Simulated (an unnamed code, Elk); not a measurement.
## TiS2 sheet: optical absorption

Aim: how much light one layer of TiS2 absorbs, and at which energies. The cell is first relaxed with the unnamed code.

Calculated with Elk 11.2.3 (patched build); DFT, PBEsol, all-electron APW+lo, Dirac cores, scalar-relativistic bands, independent-particle optical response without local fields.

**1. Starting point**

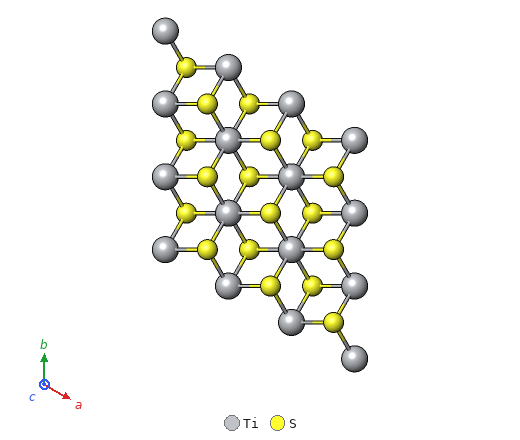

The starting structure, seen from above (titanium light grey, sulfur yellow). 3×3×1 cells are drawn. Some periodic images of atoms are drawn too.

The cell holds 3 atoms: 1 Ti and 2 S. Its edges and angles: a = 3.426 Å, b = 3.426 Å, c = 29.406 Å, α = 90.0°, β = 90.0°, γ = 120.0°. It derives from TiS2. One layer cut from layered TiS2. Vacuum lies along c. The height across the vacuum is the one that the program set for its solve, not the one typed.

**2. Relaxation**

The structure was built or cut out here, so it is relaxed before any spectrum is computed.

This step: DFT, PBEsol, plane-wave PAW, default files, scalar-relativistic, relaxation (unnamed code).

input.yaml

```yaml
crystal:
  lattice:
    - [3.4257416898, 2.9e-09, 0.0]
    - [-1.7128708474, 2.9667793287, 0.0]
    - [0.0, 0.0, 18.80316428]
  atoms:
    - { symbol: Ti, position: [0.0, 0.0, 0.50009234] }
    - { symbol: S, position: [0.6666666667, 0.3333333333, 0.5745397] }
    - { symbol: S, position: [0.3333333333, 0.6666666667, 0.4254603] }
  periodic: [true, true, false]
kpoints:
  mp_grid: { grid: [8, 8, 1] }
scf:
  occupations: { method: fermi_dirac, width: 0.05 }
hamiltonian:
  xc: pbesol
output:
  forces: true
  stress: true
relax:
  f_tol: 0.02
  max_steps: 50
  cell: {}
```

On the command line:

```bash
$ dft run input.yaml --threads 2 --pin off --max-ram 5120MiB --backend cpu --events-out ev --progress --plain --runs-dir out
```

Numbers of over 12 decimals in the logs are rounded to 6 here.

What it wrote:

```text
Warning: crystal.periodic: the lattice vector that does not repeat stood 0.000° off the slab's normal, 18.803 Å along it as the deck builds it. The run solves the slab on a vector along the normal, 29.406 Å long, with every atom where it was (on the deck's vector they left 16.00 Å outside them, and the widest stretch free of ions among them is 1.40 Å). A fractional position that the run reports is one of the run's ce [...]
crystal.periodic: the lattice vector that does not repeat stood 0.000° off the slab's normal, 18.803 Å along it as the deck builds it. The run solves the slab on a vector along the normal, 29.406 Å long, with every atom where it was (on the deck's vector they left 16.00 Å outside them, and the widest stretch free of ions among them is 1.40 Å). A fractional position that the run reports is one of the run's cell, which [...]
Engine: dft, x86_64-unknown-linux-gnu
Pseudopotentials: kind: paw
Pseudopotential: Ti, paw, valence charge 12, recommended cutoff 420 eV (normal), Ti.paw
Pseudopotential: S, paw, valence charge 6, recommended cutoff 420 eV (normal), S.paw
Functional definition: PBEsol
  exchange = pbesol_x
  correlation = pbesol_c
Crystal: 3 atoms, lattice volume = 298.869 Å³
Basis set: ecut = 420 eV, 5835 PW (Γ), exchange–correlation on 48×48×400 points (8 copies of the dense FFT grid, shifted against one another)
Bands: 16, of which v1, the nominal top of the filled ones, is band 12 counted from 1 (11 counted from 0)
Symmetry: 6 space group operations
Space group: P3m1 (ITA 156), of the structure as read, at distance tolerance 6.7e-5 Å
k-points: 10 of 64 (time reversal used)
Non-local potential: Ti, projectors of the file, l = 0: 3, l = 1: 2, l = 2: 3, l = 3: 1
Non-local potential: S, projectors of the file, l = 0: 2, l = 1: 2, l = 2: 2
PAW form: soft (Blöchl's): semilocal exchange-correlation on the pseudo side does not see the compensation charge
PAW frozen core: Ti, regenerated for the run's functional, and the local potential with it (the file was generated under x = pbe(κ = 0.804, μ = 0.219515), c = pbe(β = 0.066725))
PAW frozen core: S, regenerated for the run's functional, and the local potential with it (the file was generated under x = pbe(κ = 0.804, μ = 0.219515), c = pbe(β = 0.066725))
PAW one-centre angular grid: Ti, 590 points (default); XC on 64 Gauss nodes
PAW one-centre angular grid: S, 110 points (default); XC on 64 Gauss nodes
Initial density: superposition of atomic densities (neutral atoms: chi_scale 0, normalization atom), corrected by the library's trained network
Initial wavefunctions: pseudopotential atomic-orbital guess
Functional: x = pbesol(κ = 0.804, μ = 0.123457), c = pbesol(β = 0.046)
SCF iter   1: F=—  HF=-4247.655341 eV  |F-HF|=—  |Δ(HF+E_count)|=         —  Δρ=2.09e-3  dr2=1.46e-2  ethr=1.77e-3  ⟨swp⟩=12.0  Hψ=1371  notcnv=0
preconditioner: auto → LDOS  [metal: Δε(μ)=0.064 eV  Ē_g=6.896 eV  σ=0.050 eV  W_gap=0.28  n_scr=16 (ndim 8)  ℏωp=8.6 eV  f_vac=0.773  D(μ)=0.82/eV (n_scr^D=6)  β→1.0]
SCF iter   2: F=—  HF=-4247.653545 eV  |F-HF|=—  |Δ(HF+E_count)|=   1.80e-3  Δρ=1.00e-3  dr2=4.60e-3  ethr=6.10e-5  ⟨swp⟩=3.0  Hψ=499  notcnv=0
SCF iter   3: F=—  HF=-4247.652245 eV  |F-HF|=—  |Δ(HF+E_count)|=   1.30e-3  Δρ=2.61e-4  dr2=6.66e-4  ethr=1.92e-5  ⟨swp⟩=3.1  Hψ=373  notcnv=0
SCF iter   4: F=—  HF=-4247.652180 eV  |F-HF|=—  |Δ(HF+E_count)|=   6.49e-5  Δρ=8.05e-5  dr2=3.37e-5  ethr=2.78e-6  ⟨swp⟩=2.6  Hψ=242  notcnv=0
SCF iter   5: F=—  HF=-4247.652043 eV  |F-HF|=—  |Δ(HF+E_count)|=   1.37e-4  Δρ=2.27e-5  dr2=2.57e-6  ethr=1.41e-7  ⟨swp⟩=2.8  Hψ=281  notcnv=0
SCF iter   6: F=-4247.652044 eV  HF=-4247.652043 eV  |F-HF|=6.02e-7  |Δ(HF+E_count)|=   5.94e-7  Δρ=5.51e-6  dr2=5.52e-8  ethr=4.17e-10  ⟨swp⟩=5.5  Hψ=961  notcnv=0
SCF 1 converged in 6 iterations: F = -4247.652044 eV  dr2 = 5.52e-8
  greatest PAW one-centre occupation: 0.999 electrons in one spin orbital (limit 2), on the Ti atom at site 0 (counted from 0), in its partial waves of l = 0
relax step   1: F+E_penalty+E_count = -4247.65204388 eV  Δ(F+E_penalty+E_count) = +0.000e0 eV  max|allowed force component| = 1.281e-1 eV/Å  Δτ_max = 0.0000 Å  P = -2.187 N/m  Ω = 298.869 Å³  fix = [c, alpha, beta]  reactions: c -0.000 N/m  (6 SCF iters, dr2 threshold 1.00e-7 eV, accepted)
Crystal: 3 atoms, lattice volume = 288.953 Å³
Basis set: ecut = 420 eV, 5691 PW (Γ), exchange–correlation on 48×48×400 points (8 copies of the dense FFT grid, shifted against one another)
Initial density: handed on by an earlier stage of this run
Initial wavefunctions: those handed on with the density
iter 1 solved again at ethr=7.23e-5 eV; its pass at ethr=3.10e-3 eV (dr2=1.74e-2 eV) is discarded
SCF iter   1: F=—  HF=-4247.682272 eV  |F-HF|=—  |Δ(HF+E_count)|=         —  Δρ=1.52e-3  dr2=1.78e-2  ethr=7.23e-5  ⟨swp⟩=2.6  Hψ=1563  notcnv=0
preconditioner: auto → LDOS  [insulator: Δε(μ)=0.587 eV  Ē_g=7.009 eV  σ=0.050 eV  W_gap=0.57  n_scr=16 (ndim 8)  ℏωp=8.7 eV  f_vac=0.770  D(μ)=0.86/eV (n_scr^D=6)  ε∞_Penn≈2.6  β→1.0]
SCF iter   2: F=—  HF=-4247.683310 eV  |F-HF|=—  |Δ(HF+E_count)|=   1.04e-3  Δρ=1.68e-3  dr2=2.62e-2  ethr=7.23e-5  ⟨swp⟩=2.0  Hψ=260  notcnv=0
SCF iter   3: F=—  HF=-4247.679961 eV  |F-HF|=—  |Δ(HF+E_count)|=   3.35e-3  Δρ=1.43e-4  dr2=1.02e-4  ethr=7.23e-5  ⟨swp⟩=2.7  Hψ=280  notcnv=0
SCF iter   4: F=—  HF=-4247.679738 eV  |F-HF|=—  |Δ(HF+E_count)|=   2.23e-4  Δρ=5.45e-5  dr2=3.32e-5  ethr=4.23e-7  ⟨swp⟩=3.9  Hψ=360  notcnv=0
SCF iter   5: F=—  HF=-4247.679734 eV  |F-HF|=—  |Δ(HF+E_count)|=   3.69e-6  Δρ=4.30e-5  dr2=7.07e-6  ethr=1.38e-7  ⟨swp⟩=2.9  Hψ=272  notcnv=0
SCF iter   6: F=-4247.679734 eV  HF=-4247.679734 eV  |F-HF|=3.22e-8  |Δ(HF+E_count)|=   6.83e-8  Δρ=4.70e-6  dr2=1.52e-7  ethr=1.25e-9  ⟨swp⟩=6.0  Hψ=910  notcnv=0
SCF 2 converged in 6 iterations: F = -4247.679734 eV  dr2 = 1.52e-7
relax step   2: F+E_penalty+E_count = -4247.67973424 eV  Δ(F+E_penalty+E_count) = -2.769e-2 eV  max|allowed force component| = 8.619e-2 eV/Å  Δτ_max = 0.0238 Å  P = -0.820 N/m  Ω = 288.953 Å³  energy of the carried Pulay correction = +1.047e-4 eV  fix = [c, alpha, beta]  reactions: c -0.000 N/m  (6 SCF iters, dr2 threshold 3.00e-7 eV, accepted)
Crystal: 3 atoms, lattice volume = 284.590 Å³
Basis set: ecut = 420 eV, 5631 PW (Γ), exchange–correlation on 48×48×400 points (8 copies of the dense FFT grid, shifted against one another)
iter 1 solved again at ethr=3.68e-5 eV; its pass at ethr=3.10e-3 eV (dr2=8.83e-3 eV) is discarded
SCF iter   1: F=—  HF=-4247.683685 eV  |F-HF|=—  |Δ(HF+E_count)|=         —  Δρ=9.55e-4  dr2=9.15e-3  ethr=3.68e-5  ⟨swp⟩=2.4  Hψ=1493  notcnv=0
preconditioner: auto → LDOS  [insulator: Δε(μ)=0.559 eV  Ē_g=7.110 eV  σ=0.050 eV  W_gap=0.55  n_scr=16 (ndim 8)  ℏωp=8.8 eV  f_vac=0.771  D(μ)=0.83/eV (n_scr^D=6)  ε∞_Penn≈2.5  β→1.0]
SCF iter   2: F=—  HF=-4247.684406 eV  |F-HF|=—  |Δ(HF+E_count)|=   7.20e-4  Δρ=1.26e-3  dr2=1.50e-2  ethr=3.68e-5  ⟨swp⟩=2.3  Hψ=276  notcnv=0
SCF iter   3: F=—  HF=-4247.682483 eV  |F-HF|=—  |Δ(HF+E_count)|=   1.92e-3  Δρ=2.16e-4  dr2=4.11e-4  ethr=3.68e-5  ⟨swp⟩=2.3  Hψ=244  notcnv=0
SCF iter   4: F=—  HF=-4247.682381 eV  |F-HF|=—  |Δ(HF+E_count)|=   1.03e-4  Δρ=5.18e-5  dr2=2.11e-5  ethr=1.71e-6  ⟨swp⟩=2.6  Hψ=260  notcnv=0
SCF iter   5: F=—  HF=-4247.682251 eV  |F-HF|=—  |Δ(HF+E_count)|=   1.29e-4  Δρ=1.15e-5  dr2=3.98e-7  ethr=8.78e-8  ⟨swp⟩=3.7  Hψ=331  notcnv=0
SCF iter   6: F=—  HF=-4247.682252 eV  |F-HF|=—  |Δ(HF+E_count)|=   1.77e-7  Δρ=1.27e-5  dr2=4.68e-7  ethr=1.25e-9  ⟨swp⟩=7.2  Hψ=802  notcnv=0
SCF iter   7: F=-4247.682251 eV  HF=-4247.682251 eV  |F-HF|=1.07e-8  |Δ(HF+E_count)|=   1.35e-7  Δρ=1.93e-6  dr2=1.75e-8  ethr=1.25e-9  ⟨swp⟩=4.0  Hψ=706  notcnv=0
SCF 3 converged in 7 iterations: F = -4247.682251 eV  dr2 = 1.75e-8
relax step   3: F+E_penalty+E_count = -4247.68225138 eV  Δ(F+E_penalty+E_count) = -2.517e-3 eV  max|allowed force component| = 9.164e-2 eV/Å  Δτ_max = 0.0030 Å  P = +0.302 N/m  Ω = 284.590 Å³  energy of the carried Pulay correction = +1.519e-4 eV  fix = [c, alpha, beta]  reactions: c +0.000 N/m  (7 SCF iters, dr2 threshold 3.00e-7 eV, accepted)
[...]
relax step   4: F+E_penalty+E_count = -4247.68281127 eV  Δ(F+E_penalty+E_count) = -5.599e-4 eV  max|allowed force component| = 3.196e-2 eV/Å  Δτ_max = 0.0094 Å  P = +0.019 N/m  Ω = 284.603 Å³  energy of the carried Pulay correction = +1.518e-4 eV  fix = [c, alpha, beta]  reactions: c +0.000 N/m  (6 SCF iters, dr2 threshold 3.00e-7 eV, accepted)
[...]
relax step   5: F+E_penalty+E_count = -4247.68293315 eV  Δ(F+E_penalty+E_count) = -1.219e-4 eV  max|allowed force component| = 4.918e-4 eV/Å  Δτ_max = 0.0036 Å  P = +0.009 N/m  Ω = 285.074 Å³  energy of the carried Pulay correction = +1.467e-4 eV  fix = [c, alpha, beta]  reactions: c +0.000 N/m  (5 SCF iters, dr2 threshold 6.39e-8 eV, accepted)
Initial wavefunctions: pseudopotential atomic-orbital guess (no wavefunctions were taken with the density)
iter 1 solved again at ethr=1.47e-7 eV; its pass at ethr=3.10e-3 eV (dr2=3.52e-5 eV) is discarded
SCF iter   1: F=—  HF=-4247.682922 eV  |F-HF|=—  |Δ(HF+E_count)|=         —  Δρ=1.10e-5  dr2=4.18e-8  ethr=1.47e-7  ⟨swp⟩=5.3  Hψ=2099  notcnv=0
preconditioner: auto → LDOS  [insulator: Δε(μ)=0.554 eV  Ē_g=7.107 eV  σ=0.050 eV  W_gap=0.55  n_scr=16 (ndim 8)  ℏωp=8.8 eV  f_vac=0.771  D(μ)=0.83/eV (n_scr^D=6)  ε∞_Penn≈2.5  β→1.0]
SCF iter   2: F=—  HF=-4247.682799 eV  |F-HF|=—  |Δ(HF+E_count)|=   1.23e-4  Δρ=1.00e-6  dr2=4.64e-9  ethr=1.74e-10  ⟨swp⟩=3.9  Hψ=468  notcnv=0
SCF iter   3: F=—  HF=-4247.682799 eV  |F-HF|=—  |Δ(HF+E_count)|=   1.83e-9  Δρ=5.36e-7  dr2=3.26e-9  ethr=1.93e-11  ⟨swp⟩=3.4  Hψ=340  notcnv=0
SCF iter   4: F=—  HF=-4247.682799 eV  |F-HF|=—  |Δ(HF+E_count)|=   4.21e-9  Δρ=1.52e-7  dr2=4.86e-11  ethr=1.36e-11  ⟨swp⟩=2.2  Hψ=226  notcnv=0
SCF iter   5: F=-4247.682799 eV  HF=-4247.682799 eV  |F-HF|=2.08e-10  |Δ(HF+E_count)|=  4.10e-10  Δρ=6.02e-8  dr2=1.63e-11  ethr=1.00e-12  ⟨swp⟩=9.7  Hψ=1065  notcnv=0
SCF 6 converged in 5 iterations: F = -4247.682799 eV  dr2 = 1.63e-11
relax step   6: F+E_penalty+E_count = -4247.68279918 eV  Δ(F+E_penalty+E_count) = +1.340e-4 eV  max|allowed force component| = 5.498e-4 eV/Å  Δτ_max = 0.0000 Å  P = +0.009 N/m  Ω = 285.074 Å³  fix = [c, alpha, beta]  reactions: c +0.000 N/m  stress off target by 9.15e-3 N/m on what of the cell is left free  SCF on the basis re-selected at this cell (its energy is not comparable with the rows above)  (5 SCF iters)
basis re-selected at this cell: Δ(F+E_penalty+E_count) = +1.340e-4 eV, ΔP = +0.000 N/m vs the last step (what re-selecting the basis moved, of the pressure what is left beyond the Pulay correction that the steps carried, after the strain that the cell walked since its last selection, with what the two solves' SCF thresholds leave and, on support functions, any second-order correction that the steps lacked; it is no m [...]
SCF converged after 5 iterations
Free energy (F): -4247.682799 eV
Harris-Foulkes:  -4247.682799 eV  (|F-HF|=2.08e-10)
Internal energy: -4247.676156 eV  (E = F + TS)
E sigma→0 (E₀):  -4247.679477 eV
Entropy (-TS):   -0.006644 eV (-2.215 meV/atom)
Fermi energy:    -5.766558 eV
--- Per-component energies (eV) ---
  E_band       = -538.671028
  E_kinetic    = 485.897079
  E_local      = -33716.250416  (includes V_loc(G=0)·N_el)
  E_nonlocal   = 64.423126
  E_hartree    = 16551.489404
  E_xc         = -289.782766
  E_vxc        = -297.281910  (∫ρ·V_xc dr)
  E_paw        = -2189.601178  (= ΣΔE_a)
  E_vpaw       = -178.438181  (= ΣTr[D̂ρ^β])
  E_aug_tail   = 0.000124  (compensation charges beyond the density's cutoff)
  E_ewald      = 14845.885187
  E_core_change = 0.263283  (= ΣΔE_core)
  E_smearing   = -0.006644  (= −TS)
  E_closure    = -0.000000  (closes the sum)
  Σ components = -4247.682799   (vs F -4247.682799, Δ=0.00e0)
--- Forces (eV/Å), atoms counted from 1 ---
  atom   1  Ti    -0.00000000    -0.00000000    -0.00001638
  atom   2  S      0.00000000    -0.00000000     0.00054954
  atom   3  S      0.00000000     0.00000000    -0.00053402
  max |Σ_I F_I| component: 8.55e-7 eV/Å
--- 2D stress c σ (N/m, compression-positive) ---
        0.009148      -0.000000       0.000000
       -0.000000       0.009148       0.000000
        0.000000       0.000000       0.000000
  P = ½ c Tr σ = 0.0091 N/m
--- Relaxed structure (5 steps of the walk, 5 accepted, 1 SCFs on fresh bases) ---
  F+E_penalty+E_count = -4247.68279918 eV   max|allowed force component| = 5.498e-4 eV/Å   (the final SCF, on the basis selected at the relaxed cell)
  cell:  # Å, volume = 285.0735 Å³
    - [3.345744, 2.8258099454902053e-9, 0]
    - [-1.672872, 2.897499, 0]
    - [0, 0, 29.406329]
  atoms:
    - { symbol: Ti, position: [0, 0, 0.319733] }
    - { symbol: S, position: [0.666667, 0.333333, 0.368292] }
    - { symbol: S, position: [0.333333, 0.666667, 0.271173] }
```

It took 9.2 s on 2 threads of Intel Xeon Platinum 8559C (Emerald Rapids), shared host; peak memory 0.52 GiB; 17 s of CPU time.

With the open boundary the program solves in a cell lengthened to 29.4 Å along the normal; volumes below are of that cell.

The steps of the relaxation:

```csv
step,energy less that of the first step (eV),largest force component (eV/Å),volume (Å³)
1,0.0000,0.1281,298.87
2,-0.0277,0.0862,288.95
3,-0.0302,0.0916,284.59
4,-0.0308,0.0320,284.60
5,-0.0309,0.0005,285.07
6*,-0.0308,0.0006,285.07
```

Relaxation steps marked * repeat the geometry before them on a plane-wave basis chosen anew for their cell, so energy and pressure can jump there.

The run keeps the 6 symmetry operations that it works with, so distortions that break them were not tested.

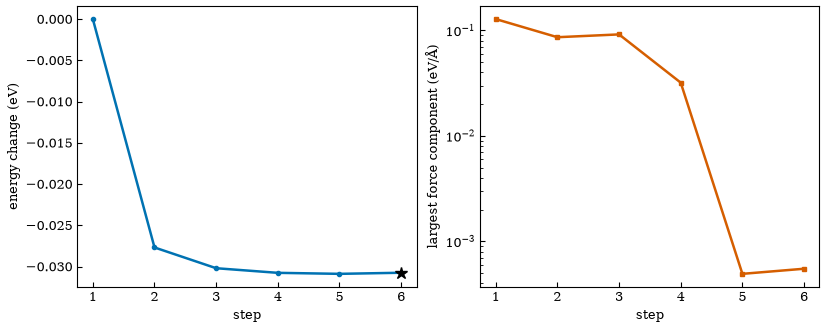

Energy and largest force along the relaxation. Stars mark steps on a basis chosen anew.

```csv
cell as run,before,after,change
a (Å),3.426,3.346,-2.3 %
b (Å),3.426,3.346,-2.3 %
```

The atoms that moved most (Å, along periodic axes as changes of fractional coordinates times the final cell, across vacuum about the mean position):

```csv
atom,dx,dy,dz,length
S2,0.000,0.000,0.027,0.027
S3,0.000,0.000,-0.026,0.026
```

Final coordinates:

```
Ti S
1.0
     3.34574    0.00000    0.00000
    -1.67287    2.89750    0.00000
     0.00000    0.00000   29.40633
Ti S
1 2
Direct
  0.00000 0.00000 0.31973
  0.66667 0.33333 0.36829
  0.33333 0.66667 0.27117
```

The relaxation ends with a largest force component of 5.5e-4 eV/Å.

[end of part 1 of 2]

[Machine, clock and banner lines and Python warnings are left out of the logs.]

[Logs are printed without paths, hosts, clocks, repeated set-up lines and the standing remarks that a program may print on its own settings, such as how far it seeks lower states.]

[Hosts, paths, dates, database ids (printed as entryN), source tags and the programs' standing remarks are cut or masked in the printed files.]
